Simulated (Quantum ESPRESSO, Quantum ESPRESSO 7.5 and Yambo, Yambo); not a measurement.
# A GW chain in Yambo: CsI (Pm-3m)

How does a plane-wave GW calculation on CsI (Pm-3m) run from the first input to the gap?

Program: Quantum ESPRESSO 7.5 and Yambo 5.3.0. Level of theory: PBE and many-body steps on it, plane waves. Results are calculated unless marked as measured.

### Step 1. The structure

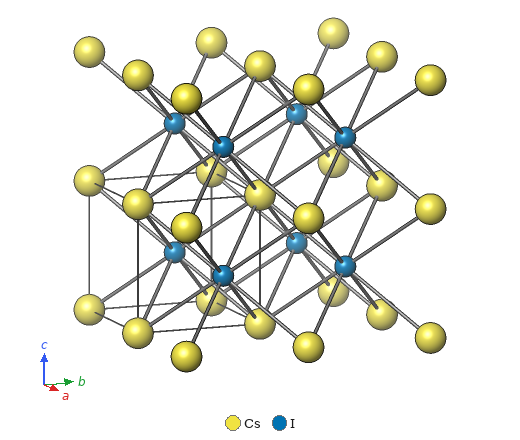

The cell as given, slightly off an axis (caesium yellow, iodine blue). 2×2×2 cells are drawn. Some periodic images of atoms are drawn too.

Coordinates:

```cif
data_structure
_symmetry_space_group_name_H-M 'Pm-3m'
_symmetry_Int_Tables_number 221
_cell_length_a 4.5667
_cell_length_b 4.5667
_cell_length_c 4.5667
_cell_angle_alpha 90.000
_cell_angle_beta 90.000
_cell_angle_gamma 90.000
_cell_volume 95.24
loop_
_atom_site_label
_atom_site_type_symbol
_atom_site_symmetry_multiplicity
_atom_site_Wyckoff_symbol
_atom_site_fract_x
_atom_site_fract_y
_atom_site_fract_z
_atom_site_occupancy
Cs1 Cs 1 a 0.00000 0.00000 0.00000 1
I1 I 1 b 0.50000 0.50000 0.50000 1
```

The cell and positions come from the Crystallography Open Database and are kept as given unless a step says otherwise. Spin-orbit coupling is left out unless a step names it.

### Step 2. Ground state

This step: Quantum ESPRESSO 7.5; DFT, PBE, plane waves, norm-conserving pseudopotentials.

The ground-state density comes first.

Input file pw.in:

```
&control
  calculation = 'scf'
  prefix = 'x'
  outdir = 'o'
  pseudo_dir = 'pseudo'
/
&system
  ibrav = 0
  nat = 2
  ntyp = 2
  ecutwfc = 76.0
  nbnd = 22
  force_symmorphic = .true.
/
&electrons
  conv_thr = 1e-10
  electron_maxstep = 80
  mixing_beta = 0.5
/
ATOMIC_SPECIES
  Cs 132.91 Cs.upf
  I 126.9 I.upf
CELL_PARAMETERS angstrom
  4.5667000000 0.0000000000 0.0000000000
  0.0000000000 4.5667000000 0.0000000000
  0.0000000000 0.0000000000 4.5667000000
ATOMIC_POSITIONS crystal
  Cs 0.0000000000 0.0000000000 0.0000000000
  I 0.5000000000 0.5000000000 0.5000000000
K_POINTS automatic
  4 4 4 0 0 0
```

The run is started by

```console
$ OMP_NUM_THREADS=1 mpirun -n 4 pw.x -nk 4 -in pw.in > pw.out
```

The program printed:

```text
Program PWSCF v.7.5 starts

     This program is part of the open-source Quantum ESPRESSO suite
     for quantum simulation of materials; please cite
         "P. Giannozzi et al., J. Phys.:Condens. Matter 21 395502 (2009);
         "P. Giannozzi et al., J. Phys.:Condens. Matter 29 465901 (2017);
         "P. Giannozzi et al., J. Chem. Phys. 152 154105 (2020);
     in publications or presentations arising from this work. More details at
     Message from routine setup:
     using ibrav=0 with symmetry is DISCOURAGED, use correct ibrav instead

     G-vector sticks info

     bravais-lattice index     =            0
     lattice parameter (alat)  =       8.6298  a.u.
     unit-cell volume          =     642.6937 (a.u.)^3
     number of atoms/cell      =            2
     number of atomic types    =            2
     number of electrons       =        34.00
     number of Kohn-Sham states=           22
     kinetic-energy cutoff     =      76.0000  Ry
     charge density cutoff     =     304.0000  Ry
     scf convergence threshold =      1.0E-10
     mixing beta               =       0.5000
     number of iterations used =            8  plain     mixing
     Exchange-correlation= PBE
                           (   1   4   3   4   0   0   0)

     celldm(1)=   8.629812  celldm(2)=   0.000000  celldm(3)=   0.000000
     celldm(4)=   0.000000  celldm(5)=   0.000000  celldm(6)=   0.000000

     crystal axes: (cart. coord. in units of alat)
               a(1) = (   1.000000   0.000000   0.000000 )
               a(2) = (   0.000000   1.000000   0.000000 )
               a(3) = (   0.000000   0.000000   1.000000 )

     reciprocal axes: (cart. coord. in units 2 pi/alat)
               b(1) = (  1.000000  0.000000  0.000000 )
               b(2) = (  0.000000  1.000000  0.000000 )
               b(3) = (  0.000000  0.000000  1.000000 )
     Pseudo is Norm-conserving + core correction, Zval =  9.0
     Generated using ONCVPSP code by D. R. Hamann
     Using radial grid of 2414 points,  8 beta functions with:
     Pseudo is Norm-conserving + core correction, Zval = 25.0
     Generated using ONCVPSP code by D. R. Hamann
     Using radial grid of 1188 points,  8 beta functions with:
     Cs                9.00   132.91000     Cs( 1.00)
     I                25.00   126.90000     I ( 1.00)

     48 Sym. Ops., with inversion, found

   Cartesian axes

     site n.     atom                  positions (alat units)
         1        Cs     tau(   1) = (   0.0000000   0.0000000   0.0000000  )
         2        I      tau(   2) = (   0.5000000   0.5000000   0.5000000  )

     number of k points=    10
                       cart. coord. in units 2pi/alat
        k(    1) = (   0.0000000   0.0000000   0.0000000), wk =   0.0312500
        k(    2) = (   0.0000000   0.0000000   0.2500000), wk =   0.1875000
        k(    3) = (   0.0000000   0.0000000  -0.5000000), wk =   0.0937500
        k(    4) = (   0.0000000   0.2500000   0.2500000), wk =   0.3750000
        k(    5) = (   0.0000000   0.2500000  -0.5000000), wk =   0.3750000
        k(    6) = (   0.0000000  -0.5000000  -0.5000000), wk =   0.0937500
        k(    7) = (   0.2500000   0.2500000   0.2500000), wk =   0.2500000
        k(    8) = (   0.2500000   0.2500000  -0.5000000), wk =   0.3750000
        k(    9) = (   0.2500000  -0.5000000  -0.5000000), wk =   0.1875000
        k(   10) = (  -0.5000000  -0.5000000  -0.5000000), wk =   0.0312500

     Dense  grid:    57555 G-vectors     FFT dimensions: (  48,  48,  48)

     Initial potential from superposition of free atoms

     starting charge      33.9618, renormalised to      34.0000
     Starting wfcs are   18 randomized atomic wfcs +    4 random wfcs

     per-process dynamical memory:    42.1 Mb

     Self-consistent Calculation

     iteration #  1     ecut=    76.00 Ry     beta= 0.50

     Threshold (ethr) on eigenvalues was too large:
     Diagonalizing with lowered threshold

     total energy              =    -672.30520551 Ry
     estimated scf accuracy    <       0.02693173 Ry

     iteration #  2     ecut=    76.00 Ry     beta= 0.50

     total energy              =    -672.30858329 Ry
     estimated scf accuracy    <       0.00233740 Ry

     iteration #  3     ecut=    76.00 Ry     beta= 0.50

     total energy              =    -672.30906874 Ry
     estimated scf accuracy    <       0.00026370 Ry

     iteration #  4     ecut=    76.00 Ry     beta= 0.50

     total energy              =    -672.30913023 Ry
     estimated scf accuracy    <       0.00002995 Ry

     iteration #  5     ecut=    76.00 Ry     beta= 0.50

     total energy              =    -672.30913726 Ry
     estimated scf accuracy    <       0.00000044 Ry

     iteration #  6     ecut=    76.00 Ry     beta= 0.50

     total energy              =    -672.30913785 Ry
     estimated scf accuracy    <       0.00000007 Ry

     iteration #  7     ecut=    76.00 Ry     beta= 0.50

     total energy              =    -672.30913788 Ry
     estimated scf accuracy    <       0.00000003 Ry

     iteration #  8     ecut=    76.00 Ry     beta= 0.50

     End of self-consistent calculation

          k = 0.0000 0.0000 0.0000 (  7123 PWs)   bands (ev):

  -169.0729-115.9300-115.9300-115.9300 -38.3161 -38.3161 -38.3161 -38.3024
   -38.3024 -15.8789  -6.1663  -2.5761  -2.5761  -2.5761   4.4149   4.4149
     4.4149   8.3877   8.7083   8.7083  12.2976  12.2976

          k = 0.0000 0.0000 0.2500 (  7156 PWs)   bands (ev):

  -169.0729-115.9301-115.9300-115.9300 -38.3222 -38.3222 -38.3143 -38.3130
   -38.3060 -15.8666  -6.1714  -2.6524  -2.5446  -2.5446   3.5700   4.3416
     4.3416   9.0700   9.5056   9.9535  12.1772  12.1774

          k = 0.0000 0.0000-0.5000 (  7224 PWs)   bands (ev):

  -169.0730-115.9302-115.9302-115.9302 -38.3354 -38.3354 -38.3276 -38.3273
   -38.3177 -15.8543  -6.1799  -2.7128  -2.5125  -2.5125   2.9526   4.2650
     4.2650   9.7200  11.0037  11.2403  11.2602  12.4220

          k = 0.0000 0.2500 0.2500 (  7179 PWs)   bands (ev):

     [... further k-points ...]

     highest occupied, lowest unoccupied level (ev):     4.5004    8.3877

!    total energy              =    -672.30913788 Ry
     estimated scf accuracy    <          6.7E-11 Ry

     The total energy is the sum of the following terms:
     one-electron contribution =    -575.77653840 Ry
     hartree contribution      =     270.56019545 Ry
     xc contribution           =     -93.15830752 Ry
     ewald contribution        =    -273.93448741 Ry

     convergence has been achieved in   8 iterations

     XML data file, charge density, pseudopotentials, collected wavefunctions

=------------------------------------------------------------------------------=
   JOB DONE.
=------------------------------------------------------------------------------=
```

Run time: 6.2 s. Hardware: 4 MPI ranks of Arm Neoverse V2, shared host; peak memory 0.35 GiB; 24 s of CPU time.

Numbers from this step:

- total energy: -9147.2318 eV
- gap: 3.887 eV
- k of the valence top: 0, -0.5, -0.5
- k of the conduction bottom: 0, 0, 0
- least direct gap: 3.973 eV

The gap is indirect, with the least direct gap 0.09 eV higher.

### Step 3. Bands along the symmetry lines

Levels along a band path, at the cheap level, show where the edges lie and whether the meshes to come will hold them.

Input file pw.in:

```
&control
  calculation = 'bands'
  prefix = 'x'
  outdir = 'o'
  pseudo_dir = 'pseudo'
/
&system
  ibrav = 0
  nat = 2
  ntyp = 2
  ecutwfc = 76.0
  nbnd = 23
  force_symmorphic = .true.
/
&electrons
  conv_thr = 1e-9
  electron_maxstep = 80
  diago_full_acc = .true.
  diago_thr_init = 5e-6
/
ATOMIC_SPECIES
  Cs 132.91 Cs.upf
  I 126.9 I.upf
CELL_PARAMETERS angstrom
  4.5667000000 0.0000000000 0.0000000000
  0.0000000000 4.5667000000 0.0000000000
  0.0000000000 0.0000000000 4.5667000000
ATOMIC_POSITIONS crystal
  Cs 0.0000000000 0.0000000000 0.0000000000
  I 0.5000000000 0.5000000000 0.5000000000
K_POINTS crystal
  50
  0.00000000 0.00000000 0.00000000 1
  0.00000000 0.06250000 0.00000000 1
  0.00000000 0.12500000 0.00000000 1
  0.00000000 0.18750000 0.00000000 1
  0.00000000 0.25000000 0.00000000 1
  0.00000000 0.31250000 0.00000000 1
  0.00000000 0.37500000 0.00000000 1
  0.00000000 0.43750000 0.00000000 1
  0.00000000 0.50000000 0.00000000 1
  0.06250000 0.50000000 0.00000000 1
  0.12500000 0.50000000 0.00000000 1
  0.18750000 0.50000000 0.00000000 1
  0.25000000 0.50000000 0.00000000 1
  0.31250000 0.50000000 0.00000000 1
  0.37500000 0.50000000 0.00000000 1
  0.43750000 0.50000000 0.00000000 1
  0.50000000 0.50000000 0.00000000 1
  0.43750000 0.43750000 0.00000000 1
  0.37500000 0.37500000 0.00000000 1
  0.31250000 0.31250000 0.00000000 1
  0.25000000 0.25000000 0.00000000 1
  0.18750000 0.18750000 0.00000000 1
  0.12500000 0.12500000 0.00000000 1
  0.06250000 0.06250000 0.00000000 1
  0.00000000 0.00000000 0.00000000 1
  0.06250000 0.06250000 0.06250000 1
  0.12500000 0.12500000 0.12500000 1
  0.18750000 0.18750000 0.18750000 1
  0.25000000 0.25000000 0.25000000 1
  0.31250000 0.31250000 0.31250000 1
  0.37500000 0.37500000 0.37500000 1
  0.43750000 0.43750000 0.43750000 1
  0.50000000 0.50000000 0.50000000 1
  0.43750000 0.50000000 0.43750000 1
  0.37500000 0.50000000 0.37500000 1
  0.31250000 0.50000000 0.31250000 1
  0.25000000 0.50000000 0.25000000 1
  0.18750000 0.50000000 0.18750000 1
  0.12500000 0.50000000 0.12500000 1
  0.06250000 0.50000000 0.06250000 1
  0.00000000 0.50000000 0.00000000 1
  0.50000000 0.50000000 0.50000000 1
  0.50000000 0.50000000 0.43750000 1
  0.50000000 0.50000000 0.37500000 1
  0.50000000 0.50000000 0.31250000 1
  0.50000000 0.50000000 0.25000000 1
  0.50000000 0.50000000 0.18750000 1
  0.50000000 0.50000000 0.12500000 1
  0.50000000 0.50000000 0.06250000 1
  0.50000000 0.50000000 0.00000000 1
```

The program printed:

```text
[banner, memory and clock lines left out]
Program PWSCF v.7.5 starts

     Atomic positions and unit cell read from directory:
     o/x.save/

     Message from routine setup:
     using ibrav=0 with symmetry is DISCOURAGED, use correct ibrav instead

     G-vector sticks info

     bravais-lattice index     =            0
     lattice parameter (alat)  =       8.6298  a.u.
     unit-cell volume          =     642.6937 (a.u.)^3
     number of atoms/cell      =            2
     number of atomic types    =            2
     number of electrons       =        34.00
     number of Kohn-Sham states=           23
     kinetic-energy cutoff     =      76.0000  Ry
     charge density cutoff     =     304.0000  Ry
     Exchange-correlation= PBE
                           (   1   4   3   4   0   0   0)

     celldm(1)=   8.629812  celldm(2)=   0.000000  celldm(3)=   0.000000
     celldm(4)=   0.000000  celldm(5)=   0.000000  celldm(6)=   0.000000

     crystal axes: (cart. coord. in units of alat)
               a(1) = (   1.000000   0.000000   0.000000 )
               a(2) = (   0.000000   1.000000   0.000000 )
               a(3) = (   0.000000   0.000000   1.000000 )

     reciprocal axes: (cart. coord. in units 2 pi/alat)
               b(1) = (  1.000000  0.000000  0.000000 )
               b(2) = (  0.000000  1.000000  0.000000 )
               b(3) = (  0.000000  0.000000  1.000000 )
     Pseudo is Norm-conserving + core correction, Zval =  9.0
     Generated using ONCVPSP code by D. R. Hamann
     Using radial grid of 2414 points,  8 beta functions with:
     Pseudo is Norm-conserving + core correction, Zval = 25.0
     Generated using ONCVPSP code by D. R. Hamann
     Using radial grid of 1188 points,  8 beta functions with:
     Cs                9.00   132.91000     Cs( 1.00)
     I                25.00   126.90000     I ( 1.00)

     48 Sym. Ops., with inversion, found

   Cartesian axes

     site n.     atom                  positions (alat units)
         1        Cs     tau(   1) = (   0.0000000   0.0000000   0.0000000  )
         2        I      tau(   2) = (   0.5000000   0.5000000   0.5000000  )

     number of k points=    50
                       cart. coord. in units 2pi/alat
        k(    1) = (   0.0000000   0.0000000   0.0000000), wk =   0.0400000
        k(    2) = (   0.0000000   0.0625000   0.0000000), wk =   0.0400000
        k(    3) = (   0.0000000   0.1250000   0.0000000), wk =   0.0400000
[...]
[... 38 further rows ...]
        k(   49) = (   0.5000000   0.5000000   0.0625000), wk =   0.0400000
        k(   50) = (   0.5000000   0.5000000   0.0000000), wk =   0.0400000

     Dense  grid:    57555 G-vectors     FFT dimensions: (  48,  48,  48)

     The potential is recalculated from file :
     o/x.save/charge-density

     Starting wfcs are   18 randomized atomic wfcs +    5 random wfcs

     Band Structure Calculation

     End of band structure calculation

          k = 0.0000 0.0000 0.0000 (  7123 PWs)   bands (ev):

  -169.0728-115.9300-115.9300-115.9300 -38.3161 -38.3161 -38.3161 -38.3024
   -38.3024 -15.8789  -6.1663  -2.5761  -2.5761  -2.5761   4.4149   4.4149
     4.4149   8.3877   8.7083   8.7084  12.2976  12.2976  12.2976

          k = 0.0000 0.0625 0.0000 (  7132 PWs)   bands (ev):

  -169.0728-115.9300-115.9300-115.9300 -38.3187 -38.3187 -38.3171 -38.3030
   -38.3029 -15.8780  -6.1666  -2.5825  -2.5737  -2.5737   4.3355   4.4094
     4.4094   8.4840   8.7317   8.7951  12.2786  12.2786  12.3152

          k = 0.0000 0.1250 0.0000 (  7140 PWs)   bands (ev):

  -169.0728-115.9300-115.9300-115.9300 -38.3175 -38.3175 -38.3158 -38.3107
   -38.3033 -15.8753  -6.1675  -2.6001  -2.5669  -2.5669   4.1274   4.3938
     4.3938   8.7352   8.8013   9.0558  12.2341  12.2341  12.3669

[...]
k = 0.5000 0.5000 0.0625 (  7204 PWs)   bands (ev):

  -169.0729-115.9301-115.9301-115.9301 -38.3345 -38.3286 -38.3286 -38.3177
   -38.3146 -15.8312  -5.9946  -2.9351  -2.9351  -2.4876   3.6306   3.6306
     4.4331   8.8443   9.5608  10.6506  10.6506  14.0833  14.0839

          k = 0.5000 0.5000 0.0000 (  7184 PWs)   bands (ev):

  -169.0729-115.9301-115.9301-115.9300 -38.3299 -38.3253 -38.3253 -38.3137
   -38.3085 -15.8320  -5.9983  -2.9392  -2.9392  -2.4732   3.6481   3.6481
     4.5003   8.7699   9.4446  10.6309  10.6309  14.0853  14.1163

     XML data file, pseudopotentials, collected wavefunctions
```

Wall time 8.3 s (4 MPI ranks); peak memory 0.3 GiB.

This step gave:

```
gap                        : 3.887 eV
k of the valence top       : 0.5, 0.5, 0
k of the conduction bottom : 0, 0, 0
least direct gap           : 3.973 eV
```

The gap is 3.887 eV, as in the run before at this level.

Electronic bands along the path, in eV, zero at the top of the highest filled band:

```csv
point,band 14,band 15,band 16,band 17,band 18,band 19,band 20,band 21
Γ,-7.08,-0.09,-0.09,-0.09,3.89,4.21,4.21,7.80
X,-7.01,-1.55,-0.24,-0.24,5.22,6.50,6.74,6.76
M,-6.97,-0.85,-0.85,0.00,4.27,4.94,6.13,6.13
Γ,-7.08,-0.09,-0.09,-0.09,3.89,4.21,4.21,7.80
R,-7.33,-1.29,-1.29,-1.29,7.20,7.20,7.20,7.87
X,-7.01,-1.55,-0.24,-0.24,5.22,6.50,6.74,6.76
jump to R,-7.33,-1.29,-1.29,-1.29,7.20,7.20,7.20,7.87
M,-6.97,-0.85,-0.85,0.00,4.27,4.94,6.13,6.13
```

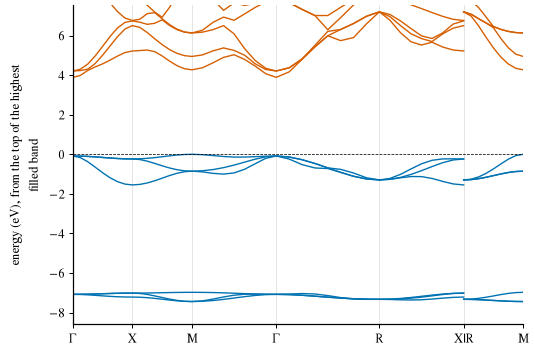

Electronic bands along the path; lines of filled and empty bands in two colours.

[end of part 1 of 3]

[Paths, hosts, dates, memory and timing lines, banners, echoed tables and standing remarks are left out of the program output.]

[Logs are printed without paths, hosts, clocks, repeated set-up lines and the standing remarks that a program may print on its own settings, such as how far it seeks lower states.]

[Runs of the session that timed out or met a known fault of the program may be left out.]

[Hosts, paths, dates, database ids (printed as entryN), source tags and the programs' standing remarks are cut or masked in the printed files.]
